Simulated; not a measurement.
# Optical response of a layer of InGaSe2 (model structure)

Aim: how much light one layer of InGaSe2 (model structure) absorbs, and at which energies. The cell was made here by substitution or stacking, whether or not such a phase is known.

Calculated with an electronic-structure code; DFT, PBE, plane-wave PAW, default files, scalar-relativistic, independent-particle optical response without local fields.

### Step 1. Starting point

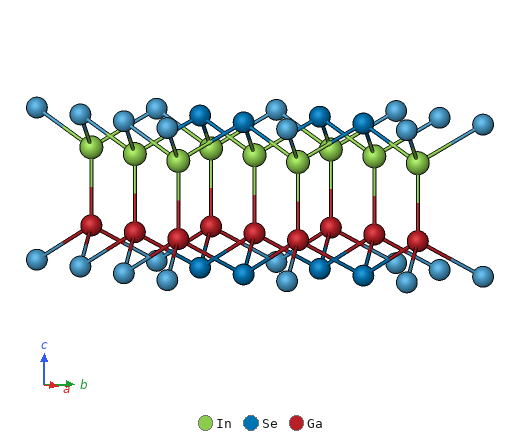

Start, viewed from the side, with the c axis up; indium green, selenium blue, gallium red. 2×2×1 cells are drawn. Some periodic images of atoms are drawn too.

The cell holds 4 atoms: 1 In, 2 Se and 1 Ga. Cell: a = 3.915 Å, b = 3.915 Å, c = 33.643 Å, α = 90.0°, β = 90.0°, γ = 60.0°. The Ga of the upper face replaced by In in a single layer of GaSe. Vacuum lies along c. The height across the vacuum is the one that the program set for its solve, not the one typed.

Coordinates:

```cif
data_structure
_symmetry_space_group_name_H-M 'P 1'
_symmetry_Int_Tables_number 1
_cell_length_a 3.9145
_cell_length_b 3.9145
_cell_length_c 33.6427
_cell_angle_alpha 90.000
_cell_angle_beta 90.000
_cell_angle_gamma 60.000
_cell_volume 446.46
loop_
_atom_site_label
_atom_site_type_symbol
_atom_site_fract_x
_atom_site_fract_y
_atom_site_fract_z
_atom_site_occupancy
In1 In 0.00000 0.00000 0.34584 1
Se2 Se 0.66667 0.66667 0.38145 1
Se3 Se 0.66667 0.66667 0.23517 1
Ga4 Ga 0.00000 0.00000 0.27075 1
```

### Step 2. Relaxation

Spectra hang on bond lengths, so the cell is first brought to its minimum.

This step: DFT, PBE, plane-wave PAW, default files, scalar-relativistic, relaxation.

File input.yaml:

```yaml
crystal:
  lattice:
    - [3.91454262, 0.0, 0.0]
    - [1.95727131, 3.39009335, 0.0]
    - [0.0, 0.0, 20.74487116]
  atoms:
    - { symbol: In, position: [0.0, 0.0, 0.56086534] }
    - { symbol: Se, position: [0.66666667, 0.66666667, 0.61861566] }
    - { symbol: Se, position: [0.66666667, 0.66666667, 0.38138434] }
    - { symbol: Ga, position: [0.0, 0.0, 0.43908341] }
  periodic: [true, true, false]
kpoints:
  mp_grid: { grid: [8, 8, 1] }
scf:
  occupations: { method: fermi_dirac, width: 0.05 }
hamiltonian:
  xc: pbe
  pseudopotentials: { kind: paw }
output:
  forces: true
  stress: true
relax:
  f_tol: 0.02
  max_steps: 50
  cell: {}
```

Started as:

```sh
$ dft run input.yaml --threads 4 --pin off --max-ram 8192MiB --backend cpu --events-out ev --progress --plain --runs-dir out
```

Numbers of over 12 decimals in the logs are rounded to 6 here.

What it wrote:

```text
Warning: crystal.periodic: the lattice vector that does not repeat stood 0.000° off the slab's normal, 20.745 Å along it as the deck builds it. The run solves the slab on a vector along the normal, 33.643 Å long, with every atom where it was (on the deck's vector they left 15.82 Å outside them, and the widest stretch free of ions among them is 2.53 Å). A fractional position that the run reports is one of the run's ce [...]
crystal.periodic: the lattice vector that does not repeat stood 0.000° off the slab's normal, 20.745 Å along it as the deck builds it. The run solves the slab on a vector along the normal, 33.643 Å long, with every atom where it was (on the deck's vector they left 15.82 Å outside them, and the widest stretch free of ions among them is 2.53 Å). A fractional position that the run reports is one of the run's cell, which [...]
Engine: dft, aarch64-unknown-linux-gnu
Pseudopotentials: kind: paw
Pseudopotential: In, paw, valence charge 13, recommended cutoff 420 eV (normal), In.paw
Pseudopotential: Se, paw, valence charge 16, recommended cutoff 420 eV (normal), Se.paw
Pseudopotential: Ga, paw, valence charge 13, recommended cutoff 420 eV (normal), Ga.paw
Functional definition: PBE
  parameter kappa = 0.804
  parameter beta = 0.066725
  exchange = pbe_x(kappa = kappa, mu = beta*pi^2/3)
  correlation = pbe_c(beta = beta)
Crystal: 4 atoms, lattice volume = 446.461 Å³
Basis set: ecut = 420 eV, 8849 PW (Γ), exchange–correlation on 54×54×450 points (8 copies of the dense FFT grid, shifted against one another)
Bands: 35, of which v1, the nominal top of the filled ones, is band 29 counted from 1 (28 counted from 0)
Symmetry: 6 space group operations
Space group: P3m1 (ITA 156), of the structure as read, at distance tolerance 7.6e-5 Å
k-points: 10 of 64 (time reversal used)
Non-local potential: In, projectors of the file, l = 0: 2, l = 1: 2, l = 2: 2, l = 3: 2
Non-local potential: Se, projectors of the file, l = 0: 2, l = 1: 2, l = 2: 3, l = 3: 1
Non-local potential: Ga, projectors of the file, l = 0: 2, l = 1: 2, l = 2: 3, l = 3: 1
PAW form: soft (Blöchl's): semilocal exchange-correlation on the pseudo side does not see the compensation charge
PAW one-centre angular grid: In, 590 points (default); XC on 64 Gauss nodes
PAW one-centre angular grid: Se, 590 points (default); XC on 64 Gauss nodes
PAW one-centre angular grid: Ga, 590 points (default); XC on 64 Gauss nodes
Initial density: superposition of atomic densities (neutral atoms: chi_scale 0, normalization atom), corrected by the library's trained network
Initial wavefunctions: pseudopotential atomic-orbital guess
Functional: x = pbe(κ = 0.804, μ = 0.219515), c = pbe(β = 0.066725)
SCF iter   1: F=—  HF=-20320.989733 eV  |F-HF|=—  |Δ(HF+E_count)|=         —  Δρ=1.24e-3  dr2=5.64e-2  ethr=1.77e-3  ⟨swp⟩=12.4  Hψ=2064  notcnv=0
preconditioner: auto → Resta (q_TF=auto, 1.942 Å⁻¹)  ε∞=1.6  [insulator: Δε(μ)=1.638 eV  Ē_g=14.207 eV  σ=0.050 eV  W_gap=1.00  n_scr=62 (ndim 8)  ℏωp=10.8 eV  f_vac=0.748  D(μ)=0.00/eV (n_scr^D=0)  ε∞_Penn≈1.6  vacuum switching on, ρ_ref=1.5e-2 e/Å³]
SCF iter   2: F=—  HF=-20321.005953 eV  |F-HF|=—  |Δ(HF+E_count)|=   1.62e-2  Δρ=1.75e-3  dr2=1.98e-1  ethr=9.73e-5  ⟨swp⟩=4.6  Hψ=765  notcnv=0  defer=11
SCF iter   3: F=—  HF=-20320.984149 eV  |F-HF|=—  |Δ(HF+E_count)|=   2.18e-2  Δρ=3.20e-4  dr2=8.74e-4  ethr=9.73e-5  ⟨swp⟩=3.5  Hψ=498  notcnv=0  defer=11
SCF iter   4: F=—  HF=-20320.984445 eV  |F-HF|=—  |Δ(HF+E_count)|=   2.96e-4  Δρ=1.55e-4  dr2=2.76e-4  ethr=1.51e-6  ⟨swp⟩=3.2  Hψ=676  notcnv=0  defer=11
SCF iter   5: F=—  HF=-20320.984435 eV  |F-HF|=—  |Δ(HF+E_count)|=   9.75e-6  Δρ=6.19e-5  dr2=2.69e-5  ethr=4.76e-7  ⟨swp⟩=2.4  Hψ=442  notcnv=0  defer=11
SCF iter   6: F=—  HF=-20320.984439 eV  |F-HF|=—  |Δ(HF+E_count)|=   4.08e-6  Δρ=2.16e-5  dr2=6.54e-6  ethr=4.63e-8  ⟨swp⟩=2.8  Hψ=632  notcnv=0  defer=11
SCF iter   7: F=—  HF=-20320.984439 eV  |F-HF|=—  |Δ(HF+E_count)|=   6.78e-8  Δρ=9.01e-6  dr2=4.53e-7  ethr=1.13e-8  ⟨swp⟩=3.2  Hψ=585  notcnv=0  defer=11
SCF iter   8: F=-20320.984439 eV  HF=-20320.984439 eV  |F-HF|=4.44e-10  |Δ(HF+E_count)|=   4.53e-7  Δρ=1.68e-6  dr2=1.83e-8  ethr=1.72e-10  ⟨swp⟩=6.9  Hψ=1563  notcnv=0
SCF 1 converged in 8 iterations: F = -20320.984439 eV  dr2 = 1.83e-8
  greatest PAW one-centre occupation: 1.000 electrons in one spin orbital (limit 2), on the Se atom at site 1 (counted from 0), in its partial waves of l = 2
relax step   1: F+E_penalty+E_count = -20320.98443948 eV  Δ(F+E_penalty+E_count) = +0.000e0 eV  max|allowed force component| = 1.267e0 eV/Å  Δτ_max = 0.0000 Å  P = +2.022 N/m  Ω = 446.461 Å³  fix = [c, alpha, beta]  reactions: c +0.000 N/m  (8 SCF iters, dr2 threshold 1.00e-7 eV, accepted)
Crystal: 4 atoms, lattice volume = 451.328 Å³
Basis set: ecut = 420 eV, 8921 PW (Γ), exchange–correlation on 54×54×450 points (8 copies of the dense FFT grid, shifted against one another)
Initial density: handed on by an earlier stage of this run
Initial wavefunctions: those handed on with the density
iter 1 solved again at ethr=7.96e-4 eV; its pass at ethr=3.10e-3 eV (dr2=4.61e-1 eV) is discarded
SCF iter   1: F=—  HF=-20321.173216 eV  |F-HF|=—  |Δ(HF+E_count)|=         —  Δρ=4.43e-3  dr2=4.59e-1  ethr=7.96e-4  ⟨swp⟩=1.9  Hψ=2040  notcnv=0
preconditioner: auto → Resta (q_TF=auto, 1.938 Å⁻¹)  ε∞=1.6  [insulator: Δε(μ)=1.451 eV  Ē_g=14.038 eV  σ=0.050 eV  W_gap=1.00  n_scr=62 (ndim 8)  ℏωp=10.8 eV  f_vac=0.740  D(μ)=0.00/eV (n_scr^D=0)  ε∞_Penn≈1.6  vacuum switching on, ρ_ref=1.4e-2 e/Å³]
SCF iter   2: F=—  HF=-20321.333705 eV  |F-HF|=—  |Δ(HF+E_count)|=   1.60e-1  Δρ=6.46e-3  dr2=2.36e0  ethr=7.91e-4  ⟨swp⟩=5.4  Hψ=1059  notcnv=0  defer=13  recentre
preconditioner: auto → LDOS  [insulator: Δε(μ)=0.279 eV  Ē_g=13.915 eV  σ=0.050 eV  W_gap=0.88  n_scr=62 (ndim 8)  ℏωp=10.8 eV  f_vac=0.741  D(μ)=0.10/eV (n_scr^D=2)  ε∞_Penn≈1.6  β→1.0]
SCF iter   3: F=—  HF=-20321.139740 eV  |F-HF|=—  |Δ(HF+E_count)|=   1.94e-1  Δρ=2.86e-3  dr2=1.73e-1  ethr=7.91e-4  ⟨swp⟩=4.8  Hψ=625  notcnv=0  defer=10
SCF iter   4: F=—  HF=-20321.122179 eV  |F-HF|=—  |Δ(HF+E_count)|=   1.76e-2  Δρ=8.02e-4  dr2=8.60e-3  ethr=2.98e-4  ⟨swp⟩=4.0  Hψ=645  notcnv=0  defer=10
SCF iter   5: F=—  HF=-20321.120602 eV  |F-HF|=—  |Δ(HF+E_count)|=   1.58e-3  Δρ=2.87e-4  dr2=1.43e-3  ethr=1.48e-5  ⟨swp⟩=2.9  Hψ=598  notcnv=0  defer=10
SCF iter   6: F=—  HF=-20321.120419 eV  |F-HF|=—  |Δ(HF+E_count)|=   1.83e-4  Δρ=1.20e-4  dr2=6.47e-5  ethr=2.46e-6  ⟨swp⟩=2.3  Hψ=419  notcnv=0  defer=10
SCF iter   7: F=—  HF=-20321.120427 eV  |F-HF|=—  |Δ(HF+E_count)|=   7.82e-6  Δρ=3.77e-5  dr2=4.67e-6  ethr=1.12e-7  ⟨swp⟩=3.0  Hψ=610  notcnv=0  defer=10
SCF iter   8: F=-20321.120429 eV  HF=-20321.120429 eV  |F-HF|=1.08e-7  |Δ(HF+E_count)|=   1.89e-6  Δρ=1.15e-5  dr2=3.69e-7  ethr=6.90e-10  ⟨swp⟩=4.8  Hψ=1859  notcnv=0
SCF 2 converged in 8 iterations: F = -20321.120429 eV  dr2 = 3.69e-7
relax step   2: F+E_penalty+E_count = -20321.12042878 eV  Δ(F+E_penalty+E_count) = -1.360e-1 eV  max|allowed force component| = 5.965e-1 eV/Å  Δτ_max = 0.1982 Å  P = -0.152 N/m  Ω = 451.328 Å³  energy of the carried Pulay correction = -2.175e-4 eV  fix = [c, alpha, beta]  reactions: c -0.000 N/m  (8 SCF iters, dr2 threshold 4.00e-7 eV, accepted)
Crystal: 4 atoms, lattice volume = 451.879 Å³
Basis set: ecut = 420 eV, 8945 PW (Γ), exchange–correlation on 54×54×450 points (8 copies of the dense FFT grid, shifted against one another)
iter 1 solved again at ethr=8.58e-5 eV; its pass at ethr=3.10e-3 eV (dr2=4.97e-2 eV) is discarded
SCF iter   1: F=—  HF=-20321.156424 eV  |F-HF|=—  |Δ(HF+E_count)|=         —  Δρ=1.10e-3  dr2=5.02e-2  ethr=8.58e-5  ⟨swp⟩=2.1  Hψ=1814  notcnv=0
preconditioner: auto → Resta (q_TF=auto, 1.938 Å⁻¹)  ε∞=1.6  [insulator: Δε(μ)=1.353 eV  Ē_g=14.032 eV  σ=0.050 eV  W_gap=1.00  n_scr=62 (ndim 8)  ℏωp=10.8 eV  f_vac=0.742  D(μ)=0.00/eV (n_scr^D=0)  ε∞_Penn≈1.6  vacuum switching on, ρ_ref=1.4e-2 e/Å³]
SCF iter   2: F=—  HF=-20321.173206 eV  |F-HF|=—  |Δ(HF+E_count)|=   1.68e-2  Δρ=2.04e-3  dr2=2.29e-1  ethr=8.58e-5  ⟨swp⟩=5.1  Hψ=770  notcnv=0  defer=5  recentre
SCF iter   3: F=—  HF=-20321.151145 eV  |F-HF|=—  |Δ(HF+E_count)|=   2.21e-2  Δρ=7.17e-4  dr2=5.34e-3  ethr=8.58e-5  ⟨swp⟩=4.6  Hψ=596  notcnv=0  defer=10
SCF iter   4: F=—  HF=-20321.150074 eV  |F-HF|=—  |Δ(HF+E_count)|=   1.07e-3  Δρ=1.21e-4  dr2=1.31e-4  ethr=9.21e-6  ⟨swp⟩=2.2  Hψ=533  notcnv=0  defer=10
SCF iter   5: F=—  HF=-20321.150037 eV  |F-HF|=—  |Δ(HF+E_count)|=   3.63e-5  Δρ=4.79e-5  dr2=2.07e-5  ethr=2.26e-7  ⟨swp⟩=3.0  Hψ=579  notcnv=0  defer=10
SCF iter   6: F=—  HF=-20321.150037 eV  |F-HF|=—  |Δ(HF+E_count)|=   3.87e-7  Δρ=1.92e-5  dr2=1.53e-6  ethr=3.57e-8  ⟨swp⟩=2.4  Hψ=435  notcnv=0  defer=10
SCF iter   7: F=-20321.150038 eV  HF=-20321.150038 eV  |F-HF|=1.10e-7  |Δ(HF+E_count)|=   7.88e-7  Δρ=5.95e-6  dr2=1.30e-7  ethr=6.90e-10  ⟨swp⟩=6.1  Hψ=1506  notcnv=0
SCF 3 converged in 7 iterations: F = -20321.150038 eV  dr2 = 1.30e-7
relax step   3: F+E_penalty+E_count = -20321.15003797 eV  Δ(F+E_penalty+E_count) = -2.961e-2 eV  max|allowed force component| = 2.819e-2 eV/Å  Δτ_max = 0.0388 Å  P = +0.095 N/m  Ω = 451.879 Å³  energy of the carried Pulay correction = -2.419e-4 eV  fix = [c, alpha, beta]  reactions: c +0.000 N/m  (7 SCF iters, dr2 threshold 4.00e-7 eV, accepted)
[...]
relax step   4: F+E_penalty+E_count = -20321.15014365 eV  Δ(F+E_penalty+E_count) = -1.057e-4 eV  max|allowed force component| = 7.556e-3 eV/Å  Δτ_max = 0.0029 Å  P = +0.054 N/m  Ω = 452.471 Å³  energy of the carried Pulay correction = -2.682e-4 eV  fix = [c, alpha, beta]  reactions: c +0.000 N/m  (6 SCF iters, dr2 threshold 4.96e-8 eV, accepted)
[...]
relax step   5: F+E_penalty+E_count = -20321.15014865 eV  Δ(F+E_penalty+E_count) = -5.000e-6 eV  max|allowed force component| = 2.036e-3 eV/Å  Δτ_max = 0.0005 Å  P = +0.009 N/m  Ω = 452.903 Å³  energy of the carried Pulay correction = -2.873e-4 eV  fix = [c, alpha, beta]  reactions: c +0.000 N/m  (6 SCF iters, dr2 threshold 3.24e-9 eV, accepted)
Initial wavefunctions: pseudopotential atomic-orbital guess (no wavefunctions were taken with the density)
iter 1 solved again at ethr=4.68e-7 eV; its pass at ethr=3.10e-3 eV (dr2=2.71e-4 eV) is discarded
SCF iter   1: F=—  HF=-20321.139390 eV  |F-HF|=—  |Δ(HF+E_count)|=         —  Δρ=2.09e-4  dr2=4.81e-6  ethr=4.68e-7  ⟨swp⟩=5.0  Hψ=3137  notcnv=0
preconditioner: auto → Resta (q_TF=auto, 1.937 Å⁻¹)  ε∞=1.6  [insulator: Δε(μ)=1.389 eV  Ē_g=14.025 eV  σ=0.050 eV  W_gap=1.00  n_scr=62 (ndim 8)  ℏωp=10.8 eV  f_vac=0.742  D(μ)=0.00/eV (n_scr^D=0)  ε∞_Penn≈1.6  vacuum switching on, ρ_ref=1.4e-2 e/Å³]
SCF iter   2: F=—  HF=-20321.146501 eV  |F-HF|=—  |Δ(HF+E_count)|=   7.11e-3  Δρ=1.05e-4  dr2=1.66e-6  ethr=8.29e-9  ⟨swp⟩=3.9  Hψ=751  notcnv=0
SCF iter   3: F=—  HF=-20321.149607 eV  |F-HF|=—  |Δ(HF+E_count)|=   3.11e-3  Δρ=3.69e-5  dr2=1.17e-6  ethr=2.86e-9  ⟨swp⟩=3.2  Hψ=545  notcnv=0
SCF iter   4: F=—  HF=-20321.150346 eV  |F-HF|=—  |Δ(HF+E_count)|=   7.39e-4  Δρ=7.49e-6  dr2=8.32e-7  ethr=2.01e-9  ⟨swp⟩=2.5  Hψ=451  notcnv=0
SCF iter   5: F=—  HF=-20321.150386 eV  |F-HF|=—  |Δ(HF+E_count)|=   3.96e-5  Δρ=3.94e-6  dr2=2.09e-7  ethr=1.44e-9  ⟨swp⟩=1.9  Hψ=379  notcnv=0
SCF iter   6: F=—  HF=-20321.150405 eV  |F-HF|=—  |Δ(HF+E_count)|=   1.90e-5  Δρ=1.64e-6  dr2=3.28e-8  ethr=3.61e-10  ⟨swp⟩=2.0  Hψ=384  notcnv=0
SCF iter   7: F=—  HF=-20321.150411 eV  |F-HF|=—  |Δ(HF+E_count)|=   6.47e-6  Δρ=3.70e-7  dr2=8.59e-10  ethr=5.66e-11  ⟨swp⟩=2.5  Hψ=417  notcnv=0
SCF iter   8: F=—  HF=-20321.150412 eV  |F-HF|=—  |Δ(HF+E_count)|=   8.79e-7  Δρ=8.38e-8  dr2=2.90e-11  ethr=1.48e-12  ⟨swp⟩=3.2  Hψ=615  notcnv=0
SCF iter   9: F=-20321.150412 eV  HF=-20321.150412 eV  |F-HF|=1.73e-9  |Δ(HF+E_count)|=   4.15e-8  Δρ=3.10e-8  dr2=5.02e-12  ethr=1.00e-12  ⟨swp⟩=8.7  Hψ=2030  notcnv=0
SCF 6 converged in 9 iterations: F = -20321.150412 eV  dr2 = 5.02e-12
relax step   6: F+E_penalty+E_count = -20321.15041198 eV  Δ(F+E_penalty+E_count) = -2.633e-4 eV  max|allowed force component| = 1.968e-3 eV/Å  Δτ_max = 0.0000 Å  P = +0.007 N/m  Ω = 452.903 Å³  fix = [c, alpha, beta]  reactions: c +0.000 N/m  stress off target by 7.43e-3 N/m on what of the cell is left free  SCF on the basis re-selected at this cell (its energy is not comparable with the rows above)  (9 SCF iters)
basis re-selected at this cell: Δ(F+E_penalty+E_count) = -2.633e-4 eV, ΔP = -0.002 N/m vs the last step (what re-selecting the basis moved, of the pressure what is left beyond the Pulay correction that the steps carried, after the strain that the cell walked since its last selection, with what the two solves' SCF thresholds leave and, on support functions, any second-order correction that the steps lacked; it is no m [...]
SCF converged after 9 iterations
Free energy (F): -20321.150412 eV
Harris-Foulkes:  -20321.150412 eV  (|F-HF|=1.73e-9)
Internal energy: -20321.150412 eV  (E = F + TS)
E sigma→0 (E₀):  -20321.150412 eV
Entropy (-TS):   -0.000000 eV (-0.000 meV/atom)
Fermi energy:    -5.147546 eV
--- Per-component energies (eV) ---
  E_band       = -1641.465860
  E_kinetic    = 593.331489
  E_local      = -142935.320580  (includes V_loc(G=0)·N_el)
  E_nonlocal   = -399.461062
  E_hartree    = 70864.527378
  E_xc         = -491.368600
  E_vxc        = -351.591374  (∫ρ·V_xc dr)
  E_paw        = -9966.777547  (= ΣΔE_a)
  E_vpaw       = -277.477643  (= ΣTr[D̂ρ^β])
  E_aug_tail   = -0.001292  (compensation charges beyond the density's cutoff)
  E_ewald      = 62013.919802
  E_smearing   = -0.000000  (= −TS)
  E_closure    = -0.000000  (closes the sum)
  Σ components = -20321.150412   (vs F -20321.150412, Δ=0.00e0)
--- Forces (eV/Å), atoms counted from 1 ---
  atom   1  In     0.00000000     0.00000000    -0.00174379
  atom   2  Se    -0.00000000    -0.00000000     0.00196795
  atom   3  Se    -0.00000000    -0.00000000     0.00070165
  atom   4  Ga     0.00000000     0.00000000    -0.00092539
  max |Σ_I F_I| component: 4.32e-7 eV/Å
--- 2D stress c σ (N/m, compression-positive) ---
        0.007432       0.000000      -0.000000
        0.000000       0.007432      -0.000000
       -0.000000      -0.000000       0.000000
  P = ½ c Tr σ = 0.0074 N/m
--- Relaxed structure (5 steps of the walk, 5 accepted, 1 SCFs on fresh bases) ---
  F+E_penalty+E_count = -20321.15041198 eV   max|allowed force component| = 1.968e-3 eV/Å   (the final SCF, on the basis selected at the relaxed cell)
  cell:  # Å, volume = 452.9032 Å³
    - [3.942686, 0, 0]
    - [1.971343, 3.414466, 0]
    - [0, 0, 33.642666]
  atoms:
    - { symbol: In, position: [3.411175265698064e-18, 0, 0.346049] }
    - { symbol: Se, position: [0.666667, 0.666667, 0.386088] }
    - { symbol: Se, position: [0.666667, 0.666667, 0.233818] }
    - { symbol: Ga, position: [-2.4639820078885483e-18, 0, 0.267261] }
```

Wall time 17 s (4 threads of Arm Neoverse V2, shared host); peak memory 0.79 GiB; 66 s of CPU time.

With the open boundary the program solves in a cell lengthened to 33.6 Å along the normal; volumes below are of that cell.

Step by step:

```tsv
step	energy less that of the first step (eV)	largest force component (eV/Å)	volume (Å³)
1	0.0000	1.2675	446.46
2	-0.1360	0.5965	451.33
3	-0.1656	0.0282	451.88
4	-0.1657	0.0076	452.47
5	-0.1657	0.0020	452.90
6*	-0.1660	0.0020	452.90
```

Relaxation steps marked * repeat the geometry before them on a plane-wave basis chosen anew for their cell, so energy and pressure can jump there.

Forces are held to the 6 operations that the run works with; a distortion that breaks them can't arise in this run.

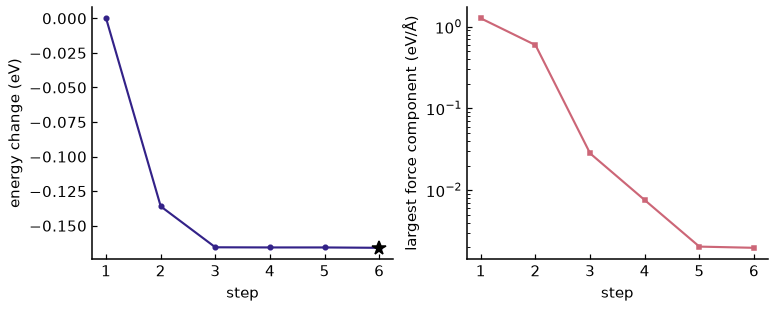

Energy and largest force along the relaxation. Stars mark steps on a basis chosen anew.

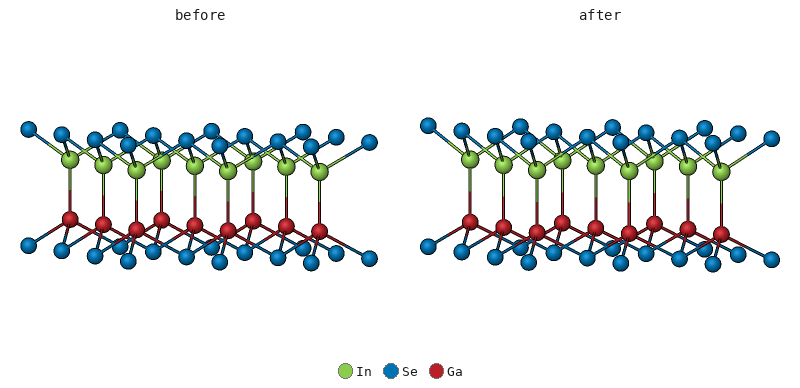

Before and after, at one scale.

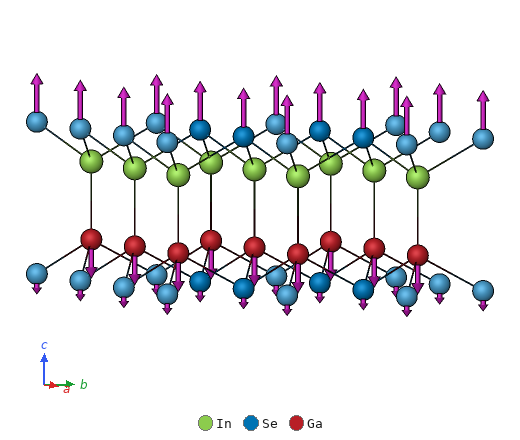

Displacements in the relaxation, exaggerated, measured against the changing cell; the longest in the cell stands for 0.16 Å. 2×2×1 cells are drawn. Some periodic images of atoms are drawn too.

```tsv
cell as run	before	after	change
a (Å)	3.915	3.943	+0.7 %
b (Å)	3.915	3.943	+0.7 %
```

The atoms that moved most (Å, along periodic axes as changes of fractional coordinates times the final cell, across vacuum about the mean position):

```tsv
atom	dx	dy	dz	length
Se2	0.000	0.000	0.156	0.156
Ga4	0.000	0.000	-0.117	0.117
Se3	0.000	0.000	-0.045	0.045
In1	0.000	0.000	0.007	0.007
```

The relaxation ends with a largest force component of 0.0020 eV/Å.

[end of part 1 of 2]

[Logs are printed without paths, hosts, clocks, repeated set-up lines and the standing remarks that a program may print on its own settings, such as how far it seeks lower states.]

[Hosts, paths, dates, database ids (printed as entryN), source tags and the programs' standing remarks are cut or masked in the printed files.]
